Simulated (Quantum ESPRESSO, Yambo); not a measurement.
Related calculations, starting from BN (P6_3mc).

The database entry behind the starting cell has ideal inner coordinates that were not refined, so it need not match the best structure at ambient conditions.

It takes space group P6_3mc (No. 186, hexagonal). The conventional cell has a = 2.536 Å, b = 2.536 Å, c = 4.199 Å, α = 90.00°, β = 90.00°, γ = 120.00°. Nearest to B lie 4 N at 1.56 to 1.57 Å. N has 4 B at 1.56 to 1.57 Å nearest. Farther neighbours and most contacts between anions are not listed.

```xyz
4
Lattice="2.5360 0.0000 0.0000 -1.2680 2.1962 0.0000 0.0000 0.0000 4.1990" Properties=species:S:1:pos:R:3 pbc="T T T"
B     1.2680    0.7321    0.0000
B     0.0000    1.4642    2.0995
N     1.2680    0.7321    1.5746
N     0.0000    1.4642    3.6741
```

The cell and positions come from the Crystallography Open Database and are kept as given unless a step says otherwise. This is not the form that BN usually takes at ambient conditions.

G0W0 on PBE (6×6×4 mesh, Godby-Needs plasmon pole) with the screening cutoff raised and the other setting held. Program: Yambo 5.3.0.

| run | 1000 × cutoff^(−3/2) (eV^(−3/2)) | G0W0 gap (eV) |
| --- | --- | --- |
| 77 bands, screening to 442.2 eV | 0.1075 | 6.731 |
| 77 bands, screening to 285.7 eV | 0.2071 | 6.719 |
| 77 bands, screening to 142.9 eV | 0.5854 | 6.630 |
| 77 bands, screening to 88.4 eV | 1.203 | 6.397 |

Q: Fit the values against 1000 × cutoff^(−3/2) by a straight line and predict the withheld run, 77 bands, screening to 353.7 eV (1000 × cutoff^(−3/2) = 0.1503). How good is the prediction?

Least squares: the means are x = 0.5258 and y = 6.619 eV; Σ(x − x̄)(y − ȳ) = -0.2284 and Σ(x − x̄)² = 0.7389, so the slope is -0.3092.

G0W0: 6.782 −0.3092 x eV, with an r.m.s. residual of 0.018 eV. It predicts 6.735 eV; the run gave 6.726 eV, a miss of −0.009 eV, 3 % of the range of the series. The prediction is good.

With all rows in place the slope between neighbours lies between -0.376 and -0.1186, so the series is no line and its intercept is not to be trusted; the two rows nearest to it give 6.744 eV.

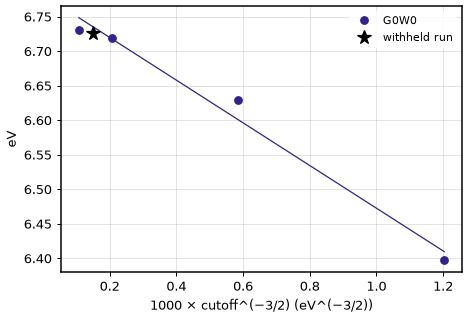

The fit and the withheld run.

Bands and cutoff are coupled, so one setting never gives the basis limit.

Limits: not at the basis limit; coarse k mesh.

Wall times in the study that this comes from, which may hold more runs than are used here (PBE, BN, 4 atoms, cutoff 72 Ry), all on 4 MPI ranks of Arm Neoverse V1, shared host:

| program | run | k-mesh | bands | wall time |
| --- | --- | --- | --- | --- |
| Quantum ESPRESSO's pw.x | SCF | 9×9×6 | – | 6.6 s |
| Quantum ESPRESSO's pw.x | states at fixed density | 6×6×4 | 283 | 42 s |

Each time is that of one step. Some steps read the files of earlier runs, which need not all be listed here.

[Paths, hosts, dates, memory and timing lines, banners, echoed tables and standing remarks are left out of the program output.]

[Logs are printed without paths, hosts, clocks, repeated set-up lines and the standing remarks that a program may print on its own settings, such as how far it seeks lower states.]

[Runs of the session that timed out or met a known fault of the program may be left out.]

[Hosts, paths, dates, database ids (printed as entryN), source tags and the programs' standing remarks are cut or masked in the printed files.]

[This study's Quantum ESPRESSO runs used version 7.5.]
